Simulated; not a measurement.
Consider MgI$_{2}$.

Input

```
crystal:
  lattice:
    - [4.14, 0.0, 0.0]
    - [-2.07, 3.5853451717, 0.0]
    - [0.0, 0.0, 6.88]
  atoms:
    - { symbol: Mg, position: [0.0, 0.0, 0.0] }
    - { symbol: I, position: [0.3333333333, 0.6666666667, 0.25] }
    - { symbol: I, position: [0.6666666667, 0.3333333333, 0.75] }
basis:
  ecutwfc: 420
kpoints:
  mp_grid: { grid: [6, 6, 4] }
hamiltonian:
  xc: pbe
  dispersion: d3bj
scf:
  occupations: { method: gaussian, width: 0.02 }
output:
  forces: true
  stress: true
  eigenvalues: true
  write_density: true
  write_potential: true
  elf: true
  volumetric_format: npy
relax:
  adjacent_minimum: "off"
  f_tol: 0.005
  max_steps: 80
  cell: { stress_tol: 0.05 }
```

Run with:

```sh
dft run input.yaml --threads 2 --pin off --max-ram 5120MiB --backend cpu --events-out ev --progress --plain --runs-dir out
```

Below, planes, directions and counts refer to the conventional cell (a = 4.13 Å, b = 4.13 Å, c = 6.84 Å, α = 90.00°, β = 90.00°, γ = 120.00°).

The fields are those of the relaxed geometry.

Space group P-3m1.

Method: DFT PBE+D3(BJ), scalar-relativistic, plane waves, PAW.

**What will maps of the valence pseudo-density and electron localisation function show?**

Mg–I (2.91 Å): the density is about 0.26 e/Å³ at the midpoint; the ELF peaks at about 0.85 in the valence shell of I, 1.3 Å from its nucleus, and falls to about 0.05 next to Mg: a largely ionic contact.

**Does the calculation make it a metal, or give it a gap?**

It is gapped, with a Kohn–Sham gap of 3.5 eV on the k-point mesh, an upper bound to the gap of this method.

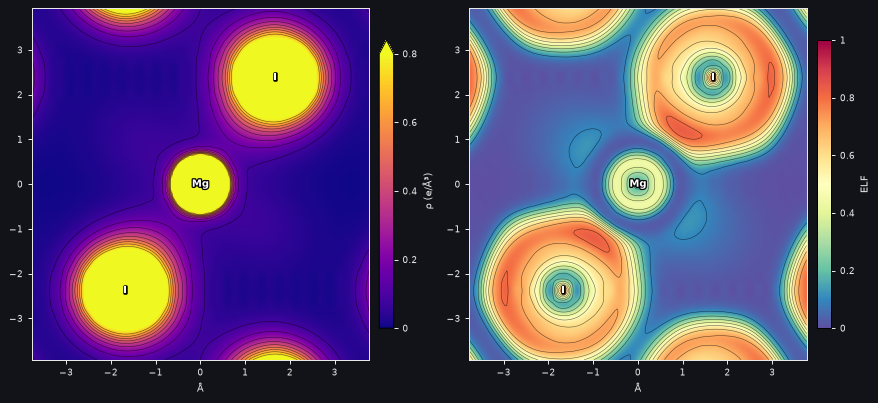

Computed valence pseudo-density and electron localisation function on the (110) plane of the conventional cell, in this order. 

The density is the valence pseudo-density of a PAW calculation; it isn't the true density close to the nuclei.

Cost: a run of the PBE+D3(BJ) cell relaxation behind this (3 atoms in its input) needed 20 s on 2 threads of Arm Neoverse N1, with a peak memory of 0.4 GiB. The host was shared, and the program was a development build.
